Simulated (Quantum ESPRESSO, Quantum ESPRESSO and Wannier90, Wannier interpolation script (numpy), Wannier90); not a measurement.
# Os: Hall response under strain

How sensitive is the Hall response of Os to the lattice?

Calculated with Quantum ESPRESSO and Wannier90; PBE, plane waves, spinors with spin–orbit coupling; Wannier interpolation.

## (1) Starting point

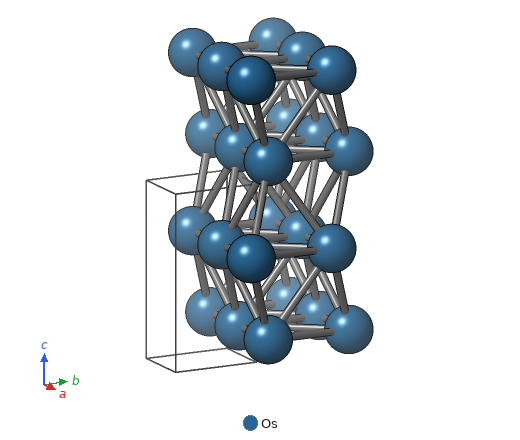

Start, viewed slightly off an axis; osmium blue. 3×2×2 cells are drawn.

The cell is taken from the Crystallography Open Database. 

## (2) The state with spin–orbit coupling, Quantum ESPRESSO

A spin Hall current needs spin–orbit coupling here, so the states are spinors from the start. The run fixes the density and the energy scale for the windows of the Wannier step.

scf.in reads:

```
&control
  calculation = 'scf', prefix = 'w', outdir = './tmp', pseudo_dir = './pseudo'
/
&system
  ibrav = 0, nat = 2, ntyp = 1
  ecutwfc = 63
  occupations = 'smearing', smearing = 'fd', degauss = 0.003675
  nbnd = 55
  noncolin = .true., lspinorb = .true.
/
&electrons
  conv_thr = 1e-09, mixing_beta = 0.4, mixing_mode = 'plain', electron_maxstep = 100
/
CELL_PARAMETERS angstrom
 2.73410000 0.00000000 0.00000000
 -1.36705000 2.36780006 0.00000000
 0.00000000 0.00000000 4.31970000
ATOMIC_SPECIES
 Os 1.0 Os.upf
ATOMIC_POSITIONS crystal
 Os 0.33333333 0.66666667 0.25000000
 Os 0.66666667 0.33333333 0.75000000
K_POINTS automatic
 9 9 5 0 0 0
```

Run with:

```console
> OMP_NUM_THREADS=1 mpirun -n 4 pw.x -nk 4 -in scf.in > scf.out
```

Output:

```text
[excerpt: banner, timings and solver notes left out]
Program PWSCF v.7.5 starts
     bravais-lattice index     =            0
     lattice parameter (alat)  =       5.1667  a.u.
     unit-cell volume          =     188.7164 (a.u.)^3
     number of atoms/cell      =            2
     number of atomic types    =            1
     number of electrons       =        32.00
     number of Kohn-Sham states=           55
[...]
Called by electrons:
     Called by c_bands:
     Called by *egterg:
     Called by h_psi:
                                        0.00s GPU  (     308 calls)
     General routines
     Parallel routines
=------------------------------------------------------------------------------=
   JOB DONE.
=------------------------------------------------------------------------------=
=------------------------------------------------------------------------------=
   JOB DONE.
=------------------------------------------------------------------------------=
[key lines of the parts left out:]
!    total energy              =    -405.50168886 Ry
the Fermi energy is    26.4724 ev
convergence has been achieved in   8 iterations
```

Run time: 34 s. Hardware: 4 MPI ranks of Arm Neoverse V1, shared host.

This step gave:

```
Fermi energy : 26.47 eV
```

The run, held to time reversal, converged; its Fermi energy lies at 26.47 eV on this program's zero.

## (3) Non-self-consistent run

This interface needs every point of a uniform mesh, without symmetry, and many empty states for the outer window.

nscf.in reads:

```
&control
  calculation = 'nscf', prefix = 'w', outdir = './tmp', pseudo_dir = './pseudo', verbosity = 'low'
/
&system
  ibrav = 0, nat = 2, ntyp = 1
  ecutwfc = 63
  occupations = 'smearing', smearing = 'fd', degauss = 0.003675
  nbnd = 90
  noncolin = .true., lspinorb = .true.
  nosym = .true., noinv = .true.
/
&electrons
  conv_thr = 1e-09, mixing_beta = 0.4, mixing_mode = 'plain', electron_maxstep = 100, diago_full_acc = .true.
/
CELL_PARAMETERS angstrom
 2.73410000 0.00000000 0.00000000
 -1.36705000 2.36780006 0.00000000
 0.00000000 0.00000000 4.31970000
ATOMIC_SPECIES
 Os 1.0 Os.upf
ATOMIC_POSITIONS crystal
 Os 0.33333333 0.66666667 0.25000000
 Os 0.66666667 0.33333333 0.75000000
K_POINTS crystal
108
 0.0000000000 0.0000000000 0.0000000000 0.00925926
 0.0000000000 0.0000000000 0.3333333333 0.00925926
 0.0000000000 0.0000000000 0.6666666667 0.00925926
 ... (the rest of the uniform mesh)
```

Run with:

```console
> OMP_NUM_THREADS=1 mpirun -n 4 pw.x -nk 4 -in nscf.in > nscf.out
```

Output:

```text
[excerpt: banner, timings and solver notes left out]
[banner, memory and clock lines left out]
     bravais-lattice index     =            0
     lattice parameter (alat)  =       5.1667  a.u.
     unit-cell volume          =     188.7164 (a.u.)^3
     number of atoms/cell      =            2
     number of atomic types    =            1
     number of electrons       =        32.00
     number of Kohn-Sham states=           90
     kinetic-energy cutoff     =      63.0000  Ry
     charge density cutoff     =     252.0000  Ry
[...]
Dense  grid:    12767 G-vectors     FFT dimensions: (  27,  27,  45)
     The potential is recalculated from file :
     ./tmp/w.save/charge-density
     Starting wfcs are   40 randomized atomic wfcs +   50 random wfcs
     Band Structure Calculation
     End of band structure calculation
     Number of k-points >= 100: set verbosity='high' to print the bands.
     the Fermi energy is    26.3813 ev
     (compare with:    26.4724 eV, computed in scf)
     XML data file, pseudopotentials, collected wavefunctions
                                        0.00s GPU  (     957 calls)
                                        0.00s GPU  (     957 calls)
```

Run time: 2.2 min. Hardware: 4 MPI ranks.

## (4) Overlaps, projections and spin matrices

Overlaps between neighbouring points give spreads and the position operator; the spin matrices serve the spin current.

pw2wan.in reads:

```
&inputpp
  outdir = './tmp', prefix = 'w', seedname = 'w'
  write_mmn = .true., write_amn = .true., write_spn = .true., spn_formatted = .true.
/
```

Run with:

```console
> OMP_NUM_THREADS=1 mpirun -n 4 pw2wannier90.x -in pw2wan.in > pw2wannier90.out
```

Output:

```text
[excerpt: banner, timings and solver notes left out]
[banner, memory and clock lines left out]
     Reading nscf_save data
     ./tmp/w.save/
     IMPORTANT: XC functional enforced from input :
     Exchange-correlation= PBE
                           (   1   4   3   4   0   0   0)
     Any further DFT definition will be discarded
     Please, verify this is what you really want
     Reading collected, re-writing distributed wavefunctions
      Spin CASE ( non-collinear )
  Wannier mode is: standalone
  -----------------
  *** Reading nnkp
  -----------------
[...]
-0.000005    0.577353    0.394984  1  1  1    1.000000
[... cut ...]
  *** Compute  A projections
  Number of local k points =      108
  AMN calculated
  ---------------
  *** Compute  M
  ---------------
  Number of local k points =      108
  MMN calculated
  ------------------
  *** Compute  Spin
  ------------------
  Number of local k points =      108
  SPIN calculated
  *** Orbital terms are not computed
  *** SHC terms are not computed
  ----------------
  *** Write bands
  ----------------
  *** Plot info is not printed
  *** Parity info is not printed
  ------------
  *** Stop pp
  ------------
     Internal routines:
     Internal routines:
```

Run time: 34 s. Hardware: 4 MPI ranks; 2.3 min of CPU time.

## (5) Wannier90

The subspace is chosen for smoothness across the zone with the frozen states kept; with no localisation steps the functions are the projections of the trial orbitals on that subspace.

w.win reads:

```
num_wann = 36
num_bands = 74
exclude_bands = 1-16
dis_win_max = 70.27
dis_froz_max = 29.47
dis_num_iter = 40
dis_conv_tol = 1e-7
dis_mix_ratio = 0.8
num_iter = 0
conv_tol = 1e-6
conv_window = 4
num_print_cycles = 50
guiding_centres = true
spinors = true
spn_formatted = true
write_u_matrices = true
begin projections
f=0.333333,0.666667,0.250000:s;p;d
f=0.666667,0.333333,0.750000:s;p;d
end projections
begin unit_cell_cart
ang
 2.73410000 0.00000000 0.00000000
 -1.36705000 2.36780006 0.00000000
 0.00000000 0.00000000 4.31970000
end unit_cell_cart
begin atoms_frac
Os 0.33333333 0.66666667 0.25000000
Os 0.66666667 0.33333333 0.75000000
end atoms_frac
mp_grid = 6 6 3
begin kpoints
 0.0000000000 0.0000000000 0.0000000000
 0.0000000000 0.0000000000 0.3333333333
 0.0000000000 0.0000000000 0.6666666667
 ... (the rest of the uniform mesh)
end kpoints
```

Run with:

```console
> OMP_NUM_THREADS=1 mpirun -n 4 wannier90.x w > wannier90.out
```

Output:

```text
[excerpt: banners, tables of k-points and intermediate centres left out]
                                    SYSTEM
                                    ------
                              Lattice Vectors (Ang)
                    a_1     2.734100   0.000000   0.000000
                    a_2    -1.367050   2.367800   0.000000
                    a_3     0.000000   0.000000   4.319700
                   Unit Cell Volume:      27.96488  (Ang^3)
                        Reciprocal-Space Vectors (Ang^-1)
                    b_1     2.298082   1.326798  -0.000000
[...]
 All done: wannier90 exiting
```

Wannier90's subspace iteration was stopped at its cap, which is common practice; the check of the interpolation is the first test of the model.

Numbers from this step:

- gauge-invariant spread: 30.47 Å²
- diagonal spread: 0.03724 Å²
- off-diagonal spread: 21.71 Å²
- total spread: 52.22 Å²

Interpolated by postw90 (geninterp) along a path through the zone, the model misses the run's bands near the Fermi energy by 22 meV r.m.s. (223 meV at most).

## (6) Sums over the zone

Now the model is summed over the zone. Several meshes show the convergence; the finer ones use the symmetry of the state to skip equivalent points.

A script takes Wannier90's subspace and gauge as they are, with no iterations of its own, and reads the exact spin matrices. Pairs of states closer than 0.02 eV are damped in the spin and orbital sums (the key broadening serves the optics alone). Meshes are rounded to multiples of the Wannier mesh, and the results are averaged over the point group, which imposes its zeros and equalities. The key l_leaves_out drops the listed p shells from the orbital operator. 

berry.in reads:

```
seed = w
model = wannier90
reduce_mesh = true
fermi_energy = 26.47242
temperature = 300
threads = 4
electrons = 16
meshes = 30 30 15  60 60 30  90 90 45
outer_window = 15.13 70.27
frozen_window = 15.13 29.47
l_leaves_out = 2 5  # p shells of the metals
broadening = 0.05
```

Run with:

```console
> python berry.py berry.in
```

Output:

```text
Wannier interpolation of Berry-phase quantities

 bands 74, functions 36, k-points 108 (6 6 3), neighbours 8
 states in the outer window: 68 to 72; frozen: 20 to 24
 subspace: Omega_I = 30.4694 A^2 [...]; least singular value of the projections 6.36e-02; [...]; share on the trial orbitals 0.9863
 total spread 52.2183 A^2
   n      centre (A)                     spread (A^2)
   1    0.0000    1.5785    1.0799     1.9930
   2    0.0000    1.5785    1.0799     1.9930
   3    0.0000    1.5785    1.0799     2.1737
   4    0.0000    1.5785    1.0799     2.1737
   5    0.0000    1.6107    1.0799     2.1708
   6    0.0000    1.6107    1.0799     2.1708
[...]
sums are averaged over 48 operations of the point group (24 with time reversal)
 Fermi level of the model for 16 electrons at 300 K: 26.3539 eV (-118 meV from the typed one)
 model ready after 7 s

 anomalous Hall conductivity at the Fermi level (S/cm)
   mesh            T = 0: yz          zx          xy    |  T: yz          zx          xy       seconds   points summed
   30   30   15          0.0         0.0         0.0  |         0.0         0.0         0.0      11.1     13500
   60   60   30          0.0         0.0         0.0  |         0.0         0.0         0.0       7.4      9072
   90   90   45          0.0         0.0         0.0  |         0.0         0.0         0.0      18.7     23328
 mesh 30 30 15: spin Hall z:xy x:yz y:zx     -62.3    -232.6    -110.9; orbital    3925.6    4538.5    4121.7; Nernst   0.000   0.000   0.000
 mesh 60 60 30: spin Hall z:xy x:yz y:zx     -55.0    -219.3     -99.0; orbital    3914.7    4528.5    4096.8; Nernst   0.000   0.000   0.000
 mesh 90 90 45: spin Hall z:xy x:yz y:zx     -63.3    -220.3    -116.6; orbital    3909.6    4529.5    4100.1; Nernst   0.000   0.000   0.000
 largest part removed by the averaging on the shifted mesh 30 30 15 (noise of model and mesh): ahc 0, shc 10, ohc 22

 at the Fermi level, T = 300 K: states below 15.999, density of states 1.211 /eV a cell
[...]
plasma energies xx yy zz (eV):    7.420    7.420    9.183
[...]
spin Hall conductivity ((hbar/e) S/cm); rows current, columns field
   x         0.0        0.0        0.0
             0.0        0.0     -220.3
             0.0      116.6        0.0
   y         0.0        0.0      220.3
             0.0        0.0        0.0
          -116.6        0.0        0.0
   z         0.0      -63.3        0.0
            63.3        0.0        0.0
             0.0        0.0        0.0
 orbital (atom-centred) Hall conductivity ((hbar/e) S/cm); rows current, columns field
   x         0.0        0.0        0.0
             0.0        0.0     4529.5
             0.0    -4100.1        0.0
   y         0.0        0.0    -4529.5
             0.0        0.0        0.0
          4100.1        0.0        0.0
   z         0.0     3909.6        0.0
         -3909.6        0.0        0.0
             0.0        0.0        0.0
[...]
done after 45 s
```

The job ended after 45 s (4 threads; peak memory 0.49 GiB).

Counting electrons on the dense mesh moves the Fermi energy by -118 meV from the typed one; the mesh and smearing of the self-consistent run and the miss of the model all enter. All sums of the script use the moved value.

The model follows the run's bands within 1.5 eV of the Fermi energy to 22 meV r.m.s. and 223 meV at worst, inside the 50 and 400 meV that were set as limits.

On the meshes from coarse to fine the spin Hall component z:xy at 300 K reads -62, -55 and -63 (hbar/e) S/cm. The last step changes it by about 13 %, so the sum is not converged.

T = 300 K, mesh [90, 90, 45]. The spin Hall conductivity by shift of the Fermi energy, zero at the neutral filling; values in (hbar/e) S/cm:

| shift of the Fermi energy (eV) | z:xy | x:yz | y:zx |
| --- | --- | --- | --- |
| -1.4 | -200 | -178 | -305 |
| -1.2 | 72.9 | 38.5 | -184 |
| -1.0 | -21.6 | 63.8 | 52 |
| -0.8 | -249 | -219 | -114 |
| -0.6 | -306 | -310 | -167 |
| -0.4 | -260 | -336 | -153 |
| -0.2 | -171 | -268 | -143 |
| 0.0 | -63.3 | -220 | -117 |
| 0.2 | 48.6 | -209 | -95.7 |
| 0.4 | 197 | -53.3 | 33.2 |
| 0.6 | 355 | 211 | 254 |
| 0.8 | 425 | 57.6 | 359 |
| 1.0 | 539 | 87.9 | 607 |
| 1.2 | 465 | -204 | 509 |
| 1.4 | 309 | 17.2 | 635 |

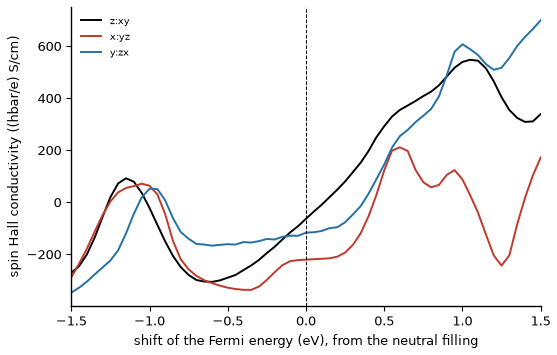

Spin Hall conductivity, plotted against shift of the Fermi energy.

## (7) The state with spin–orbit coupling, Quantum ESPRESSO

The cell is changed (volume strain -0.060, counted from the unstrained cell), and the chain is run anew.

The cell differs from the one that the last finished run ended in (a 2.734 → 2.678 Å, b 2.734 → 2.678 Å, c 4.320 → 4.232 Å).

scf.in: that of step 2 with these lines changed.

```diff
@@ -14,5 +14,5 @@
 CELL_PARAMETERS angstrom
- 2.73410000 0.00000000 0.00000000
- -1.36705000 2.36780006 0.00000000
- 0.00000000 0.00000000 4.31970000
+ 2.67828638 0.00000000 0.00000000
+ -1.33914319 2.31946404 0.00000000
+ 0.00000000 0.00000000 4.23151811
 ATOMIC_SPECIES
```

Run with:

```console
> OMP_NUM_THREADS=1 mpirun -n 4 pw.x -nk 4 -in scf.in > scf.out
```

Output:

```text
[excerpt: banner, timings and solver notes left out]
[banner, memory and clock lines left out]
     bravais-lattice index     =            0
     lattice parameter (alat)  =       5.0612  a.u.
     unit-cell volume          =     177.3934 (a.u.)^3
     number of atoms/cell      =            2
     number of atomic types    =            1
     number of electrons       =        32.00
     number of Kohn-Sham states=           55
[...]
The total energy is F=E-TS. E is the sum of the following terms:
     one-electron contribution =     -33.57162717 Ry
     hartree contribution      =      42.72545228 Ry
     xc contribution           =     -83.10915108 Ry
     ewald contribution        =    -331.52742584 Ry
     convergence has been achieved in   8 iterations
     XML data file, charge density, pseudopotentials, collected wavefunctions
                                        0.00s GPU  (     312 calls)
                                        0.00s GPU  (     312 calls)
[key lines of the parts left out:]
!    total energy              =    -405.48349195 Ry
the Fermi energy is    28.4979 ev
```

It took 27 s on 4 MPI ranks; 1.8 min of CPU time.

Numbers from this step:

```
Fermi energy : 28.50 eV
```

The run, held to time reversal, converged; its Fermi energy lies at 28.50 eV on this program's zero.

## (8) Wannier90

Wannier90 is run for this member, with no localisation steps.

w.win: that of step 5 with these lines changed.

```diff
@@ -3,4 +3,4 @@
 exclude_bands = 1-16
-dis_win_max = 70.27
-dis_froz_max = 29.47
+dis_win_max = 73.56
+dis_froz_max = 31.5
 dis_num_iter = 40
@@ -22,5 +22,5 @@
 ang
- 2.73410000 0.00000000 0.00000000
- -1.36705000 2.36780006 0.00000000
- 0.00000000 0.00000000 4.31970000
+ 2.67828638 0.00000000 0.00000000
+ -1.33914319 2.31946404 0.00000000
+ 0.00000000 0.00000000 4.23151811
 end unit_cell_cart
```

Run with:

```console
> OMP_NUM_THREADS=1 mpirun -n 4 wannier90.x w > wannier90.out
```

Output:

```text
[excerpt: banners, tables of k-points and intermediate centres left out]
                                    SYSTEM
                                    ------
                              Lattice Vectors (Ang)
                    a_1     2.678286   0.000000   0.000000
                    a_2    -1.339143   2.319464   0.000000
                    a_3     0.000000   0.000000   4.231518
                   Unit Cell Volume:      26.28699  (Ang^3)
                        Reciprocal-Space Vectors (Ang^-1)
                    b_1     2.345972   1.354448  -0.000000
[...]
 All done: wannier90 exiting
```

Wannier90's subspace iteration was stopped at its cap, which is common practice; the check of the interpolation is the first test of the model.

Read from the output:

```yaml
gauge_invariant_spread: 30.44 Å²
diagonal_spread: 0.05073 Å²
off_diagonal_spread: 21.71 Å²
total_spread: 52.21 Å²
```

Interpolated by postw90 (geninterp) along a path through the zone, the model misses the run's bands near the Fermi energy by 32 meV r.m.s. (290 meV at most).

(Part 1 of 2 ends here.)

[Logs and program files are shortened in this print: banners, set-up blocks, solver, clock and traceback lines can be left out without a mark of their own.]

[Logs are printed without paths, hosts, clocks, repeated set-up lines and the standing remarks that a program may print on its own settings, such as how far it seeks lower states.]

[Hosts, paths, dates, database ids (printed as entryN), source tags and the programs' standing remarks are cut or masked in the printed files.]

[Where a cell is said to come from a database of computed structures, the database is the Materials Project.]

[Lattice constants of own cells that a recipe calls measured were typed without a cited source.]
